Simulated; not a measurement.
# Run report: MoBN3, single-point calculation

- system: MoBN3 (R32, 5 atoms in the cell)
- method: DFT, PBE, plane waves, PAW, Ueff = 8 eV on Mo d, no spin polarisation

The structure was made by a generator, so it may or may not be a known phase. Figures and captions count atoms from 1; the log counts them from 0 in places.

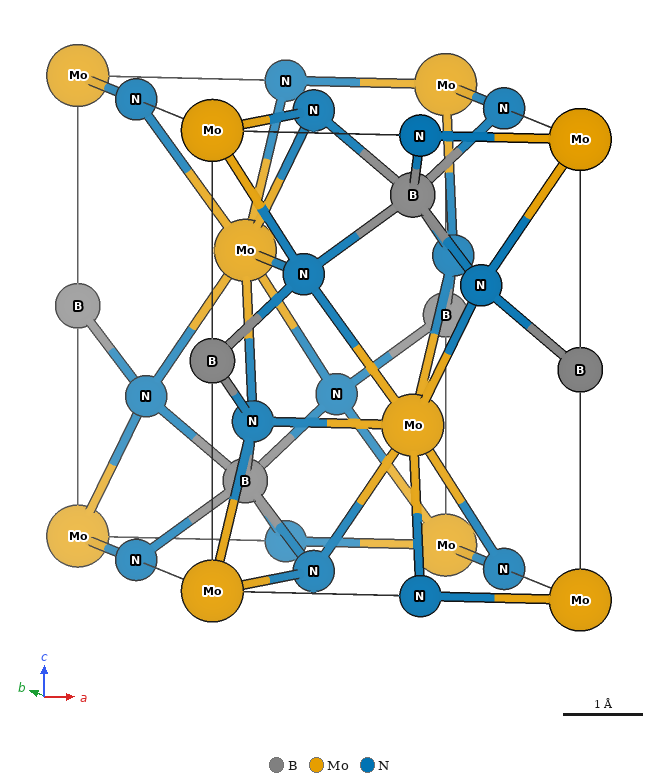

*The input geometry (ball-and-stick view of the cell 3 times as large as that of the calculation, set on its symmetry axes, seen slightly off an axis).*

## Input
```yaml
crystal:
  lattice:
    - [2.3853535546, 1.3771845168, 1.992717128]
    - [-2.3853535546, 1.3771845168, 1.992717128]
    - [0.0, -2.7543690337, 1.992717128]
  atoms:
    - { symbol: B, position: [0.5, 0.5, 0.5] }
    - { symbol: Mo, position: [0.0, 0.0, 0.0] }
    - { symbol: "N", position: [0.5655992244, 0.4344007756, 0.0] }
    - { symbol: "N", position: [0.0, 0.5655992244, 0.4344007756] }
    - { symbol: "N", position: [0.4344007756, 0.0, 0.5655992244] }
basis:
  ecutwfc: 420
kpoints:
  mp_grid: { grid: [12, 12, 12] }
hamiltonian:
  xc: pbe
  hubbard: { sites: [{ species: Mo, l: d, u_eff: 8.0 }], double_counting: fll }
scf:
  occupations: { method: gaussian, width: 0.1 }
output:
  forces: true
  eigenvalues: true
  stress: true
```

Hardware: 1 thread of AMD EPYC (Zen 3), 189 GiB of memory available, shared host.

Launched with:
```bash
dft run input.yaml --threads 1 --pin off --max-ram 2560MiB --backend cpu --events-out ev --progress --plain --runs-dir out
```

## What the program printed
```
B: projections on atomic orbitals take those of the free atom [He] 2s2 2p1, of charge +0.00 (hamiltonian.pseudopotentials.projection_atoms); the dataset's partial waves leave at most 3.0e-9 of an orbital's norm unspanned inside its sphere
Mo: projections on atomic orbitals take those of the free atom [Ar 3d10] 4s2 4p6 4d5 5s1, of charge +0.00 (hamiltonian.pseudopotentials.projection_atoms); the dataset's partial waves leave at most 6.0e-6 of an orbital's norm unspanned inside its sphere
N: projections on atomic orbitals take those of the free atom [He] 2s2 2p3, of charge +0.00 (hamiltonian.pseudopotentials.projection_atoms); the dataset's partial waves leave at most 9.3e-9 of an orbital's norm unspanned inside its sphere
Engine: dft, x86_64-unknown-linux-gnu
Pseudopotentials: kind: paw
Pseudopotential: B, paw, valence charge 3, recommended cutoff 420 eV (normal), B.paw
Pseudopotential: Mo, paw, valence charge 14, recommended cutoff 420 eV (normal), Mo.paw
Pseudopotential: N, paw, valence charge 5, recommended cutoff 420 eV (normal), N.paw
Functional definition: PBE
  parameter kappa = 0.804
  parameter beta = 0.06672455060314922
  exchange = pbe_x(kappa = kappa, mu = beta*pi^2/3)
  correlation = pbe_c(beta = beta)
Crystal: 5 atoms, lattice volume = 39.277 Å³
Basis set: ecut = 420 eV, 745 PW (Γ), exchange–correlation on 48×48×48 points (8 copies of the dense FFT grid, shifted against one another)
Bands: 21, of which v1, the nominal top of the filled ones, is band 16 counted from 1 (15 counted from 0)
Symmetry: 6 space group operations
Space group: R32 (ITA 155), of the structure as read, at distance tolerance 3.4e-5 Å
k-points: 189 of 1728 (time reversal used)
Non-local potential: B, projectors of the file, l = 0: 2, l = 1: 2, l = 2: 1
Non-local potential: Mo, projectors of the file, l = 0: 3, l = 1: 2, l = 2: 2, l = 3: 1
Non-local potential: N, projectors of the file, l = 0: 2, l = 1: 2, l = 2: 1
PAW form: soft (Blöchl's): semilocal exchange-correlation on the pseudo side does not see the compensation charge
PAW one-centre angular grid: B, 110 points (default); XC on 64 Gauss nodes
PAW one-centre angular grid: Mo, 590 points (default); XC on 64 Gauss nodes
PAW one-centre angular grid: N, 110 points (default); XC on 64 Gauss nodes
Initial density: superposition of atomic densities (chi_scale 0.1, normalization cell, long waves kept (reshape's long-wave potential 0.00 eV rms))
Initial wavefunctions: pseudopotential atomic-orbital guess
Functional: x = pbe(κ = 0.804, μ = 0.2195149727645171), c = pbe(β = 0.06672455060314922)
SCF iter   1: F=—  HF=-6253.899343 eV  |F-HF|=—  |Δ(HF+E_count)|=         —  Δρ=2.24e-1  dr2=3.08e1  ethr=3.10e-3  ⟨swp⟩=5.4  Hψ=16722  notcnv=0
preconditioner: auto → Resta (q_TF=auto, 2.637 Å⁻¹)  ε∞=8.0  [insulator: Δε(μ)=0.302 eV  Ē_g=10.996 eV  σ=0.100 eV  W_gap=0.97  n_scr=18 (ndim 8)  ℏωp=29.0 eV  f_vac=0.000  D(μ)=0.00/eV (n_scr^D=0)  ε∞_Penn≈8.0]
SCF iter   2: F=—  HF=-6249.949220 eV  |F-HF|=—  |Δ(HF+E_count)|=    3.95e0  Δρ=1.31e-1  dr2=7.33e0  ethr=3.10e-3  ⟨swp⟩=3.0  Hψ=10037  notcnv=0  defer=184
preconditioner: auto → Kerker (q_TF=auto, 2.637 Å⁻¹)  [metal: Δε(μ)=0.039 eV  Ē_g=9.104 eV  σ=0.100 eV  W_gap=0.21  n_scr=18 (ndim 8)  ℏωp=29.0 eV  f_vac=0.000  D(μ)=2.10/eV (n_scr^D=18)]
SCF iter   3: F=—  HF=-6249.392331 eV  |F-HF|=—  |Δ(HF+E_count)|=   5.57e-1  Δρ=3.81e-2  dr2=5.91e-1  ethr=3.10e-3  ⟨swp⟩=3.2  Hψ=7765  notcnv=0  defer=171
SCF iter   4: F=—  HF=-6249.585465 eV  |F-HF|=—  |Δ(HF+E_count)|=   1.93e-1  Δρ=5.82e-2  dr2=2.24e0  ethr=1.85e-3  ⟨swp⟩=3.0  Hψ=7211  notcnv=0  defer=106  recentre
SCF iter   5: F=—  HF=-6249.382909 eV  |F-HF|=—  |Δ(HF+E_count)|=   2.03e-1  Δρ=1.83e-2  dr2=8.18e-2  ethr=1.85e-3  ⟨swp⟩=2.4  Hψ=6163  notcnv=0  defer=92
SCF iter   6: F=—  HF=-6249.442838 eV  |F-HF|=—  |Δ(HF+E_count)|=   5.99e-2  Δρ=9.13e-3  dr2=2.87e-2  ethr=2.56e-4  ⟨swp⟩=2.9  Hψ=8399  notcnv=0  defer=87
SCF iter   7: F=—  HF=-6249.487972 eV  |F-HF|=—  |Δ(HF+E_count)|=   4.51e-2  Δρ=4.71e-3  dr2=7.01e-3  ethr=8.96e-5  ⟨swp⟩=2.3  Hψ=7439  notcnv=0  defer=84
SCF iter   8: F=—  HF=-6249.502430 eV  |F-HF|=—  |Δ(HF+E_count)|=   1.45e-2  Δρ=2.04e-3  dr2=5.86e-4  ethr=2.19e-5  ⟨swp⟩=2.3  Hψ=7220  notcnv=0  defer=85
SCF iter   9: F=—  HF=-6249.504321 eV  |F-HF|=—  |Δ(HF+E_count)|=   1.89e-3  Δρ=1.37e-3  dr2=6.45e-4  ethr=1.83e-6  ⟨swp⟩=2.2  Hψ=6857  notcnv=0  defer=84
SCF iter  10: F=—  HF=-6249.505434 eV  |F-HF|=—  |Δ(HF+E_count)|=   1.11e-3  Δρ=9.15e-4  dr2=3.83e-4  ethr=1.83e-6  ⟨swp⟩=2.0  Hψ=6802  notcnv=0  defer=84
SCF iter  11: F=—  HF=-6249.505872 eV  |F-HF|=—  |Δ(HF+E_count)|=   4.37e-4  Δρ=2.10e-4  dr2=1.11e-5  ethr=1.20e-6  ⟨swp⟩=2.0  Hψ=6726  notcnv=0  defer=84
SCF iter  12: F=—  HF=-6249.505914 eV  |F-HF|=—  |Δ(HF+E_count)|=   4.28e-5  Δρ=5.67e-5  dr2=1.07e-6  ethr=3.46e-8  ⟨swp⟩=2.1  Hψ=7087  notcnv=0  defer=83
SCF iter  13: F=-6249.505915 eV  HF=-6249.505915 eV  |F-HF|=5.01e-8  |Δ(HF+E_count)|=   7.65e-7  Δρ=1.25e-5  dr2=8.54e-8  ethr=3.13e-10  ⟨swp⟩=6.0  Hψ=18810  notcnv=0
SCF 1 converged in 13 iterations: F = -6249.505915 eV  dr2 = 8.54e-8
  greatest PAW one-centre occupation: 0.998 electrons in one spin orbital (limit 2), on the Mo atom at site 1 (counted from 0), in its partial waves of l = 0
```

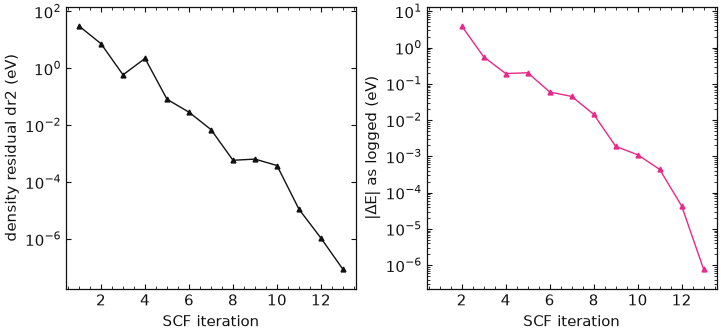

*Convergence of the self-consistent field: density residual dr2 and size of the energy change against the SCF iteration.*

The residual comes down, with one marked jump up, by a factor of about 4, at step 4.

```
SCF converged after 13 iterations
Free energy (F): -6249.505915 eV
Harris-Foulkes:  -6249.505915 eV  (|F-HF|=5.01e-8)
Internal energy: -6249.495569 eV  (E = F + TS)
E sigma→0 (E₀):  -6249.500742 eV
Entropy (-TS):   -0.010346 eV (-2.069 meV/atom)
Fermi energy:    16.012584 eV
--- Per-component energies (eV) ---
  E_band       = 0.254341
  E_kinetic    = 878.647870
  E_local      = -1232.369069  (includes V_loc(G=0)·N_el)
  E_nonlocal   = 292.958312
  E_hartree    = 378.918901
  E_xc         = -394.944271
  E_vxc        = -495.306481  (∫ρ·V_xc dr)
  E_hubbard    = 8.854258  (on-site DFT+U / exact-exchange correction)
  E_vhub       = -0.144445  (the Hubbard potential's part of the band-sum identity)
  E_paw        = -3659.520568  (= ΣΔE_a)
  E_vpaw       = -201.371549  (= ΣTr[D̂ρ^β])
  E_aug_tail   = 0.000311  (compensation charges beyond the density's cutoff)
  E_ewald      = -2522.041313
  E_smearing   = -0.010346  (= −TS)
  E_closure    = 0.000000  (closes the sum)
  Σ components = -6249.505915   (vs F -6249.505915, Δ=0.00e0)
--- Forces (eV/Å), atoms counted from 1 ---
  atom   1  B      0.00000000     0.00000000    -0.00000000
  atom   2  Mo     0.00000000     0.00000000     0.00000000
  atom   3  N     -0.09443285     0.00000000     0.00000000
  atom   4  N      0.04721643    -0.08178125    -0.00000000
  atom   5  N      0.04721643     0.08178125     0.00000000
  max |Σ_I F_I| component: 6.94e-17 eV/Å
--- Stress (GPa, compression-positive) ---
       10.546497      -0.000000       0.000000
       -0.000000      10.546497       0.000000
        0.000000       0.000000      -1.393378
  P = ⅓ Tr σ = 6.5665 GPa (65.665 kbar)
--- Band table (eV; the first three rows and the last of 189) ---
  k-point 0: bands = ["-46.1009", "-20.2553", "-20.2553", "-19.8554", "-3.5659", "2.6342", "2.6342", "8.1145", "8.4409", "8.4409", "12.8219", "12.8419", "12.8419", "13.5702", "13.5702", "15.9028", "15.9028", "16.5800", "17.2964", "18.9989", "18.9989"]
  k-point 1: bands = ["-46.1003", "-20.2629", "-20.2534", "-19.8582", "-3.4943", "2.2616", "2.9077", "7.9290", "8.2627", "8.9315", "12.0166", "12.7572", "13.2550", "13.6760", "13.8435", "15.4231", "16.4154", "16.4343", "17.5586", "18.8980", "19.0225"]
  k-point 2: bands = ["-46.0990", "-20.2823", "-20.2505", "-19.8649", "-3.2834", "1.7516", "3.1425", "7.6674", "8.2860", "9.5235", "11.1819", "12.5593", "13.3679", "13.7609", "14.2597", "15.1866", "16.0766", "16.9506", "18.0644", "18.8967", "18.9882"]
  k-point 188: bands = ["-46.0769", "-20.3590", "-20.3590", "-19.9635", "0.4329", "0.4329", "0.8157", "4.0943", "9.5381", "9.9615", "9.9615", "14.4181", "15.2933", "15.2933", "15.8901", "15.8901", "16.9678", "16.9678", "18.6085", "18.9566", "18.9566"]
Occupation matrices written to [file]
```

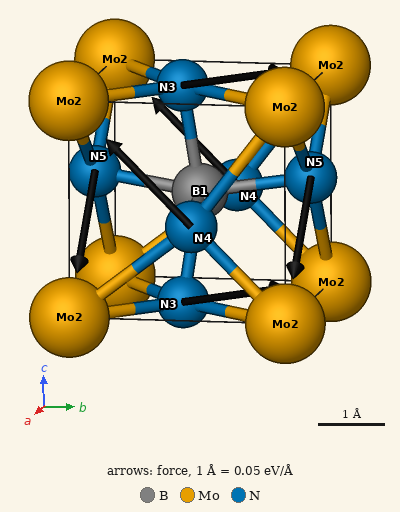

*Forces on the atoms as black arrows (ball-and-stick view of the cell of the calculation, seen slightly off an axis; atoms are numbered from 1 in the order of the input).*

The largest act on all 3 N atoms (0.09 eV/Å). The geometry is not a stationary point of this energy.

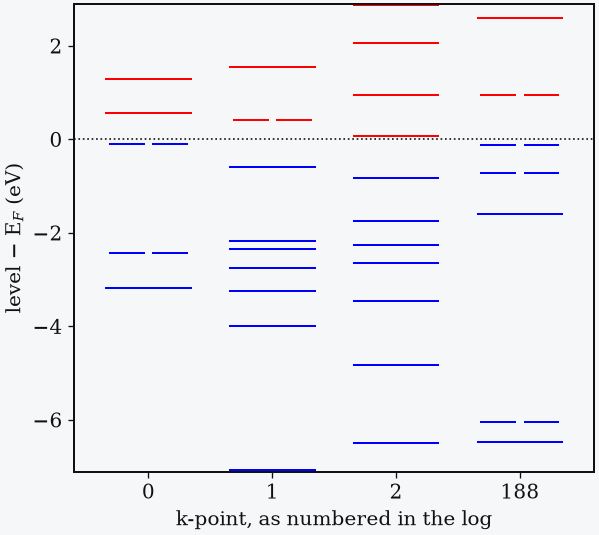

*Kohn–Sham levels near the Fermi level (dotted) at the few k-points that the log prints; levels within 0.02 eV of each other stand side by side.*

The system is metallic on the full mesh.

## Summary

```json
{"quantity": "outcome", "value": "converged"}
{"quantity": "space group (tolerance 0.01 Å)", "value": "R32 (155)"}
{"quantity": "electrons treated", "value": "32"}
{"quantity": "free energy", "value": "−6249.5059 eV"}
{"quantity": "Fermi energy", "value": "16.013 eV"}
{"quantity": "gap on the k-point mesh", "value": "none (metallic)"}
{"quantity": "pressure", "value": "6.57 GPa"}
{"quantity": "largest force (length of the vector)", "value": "0.094 eV/Å"}
{"quantity": "wall time", "value": "47 s"}
{"quantity": "peak memory", "value": "0.57 GiB"}
```

## Remarks

Settings chosen away from the usual ones: hamiltonian.hubbard set to {"sites": [{"species": "Mo", "l": "d", "u_eff": 8.0}], "double_counting": "fll"}.
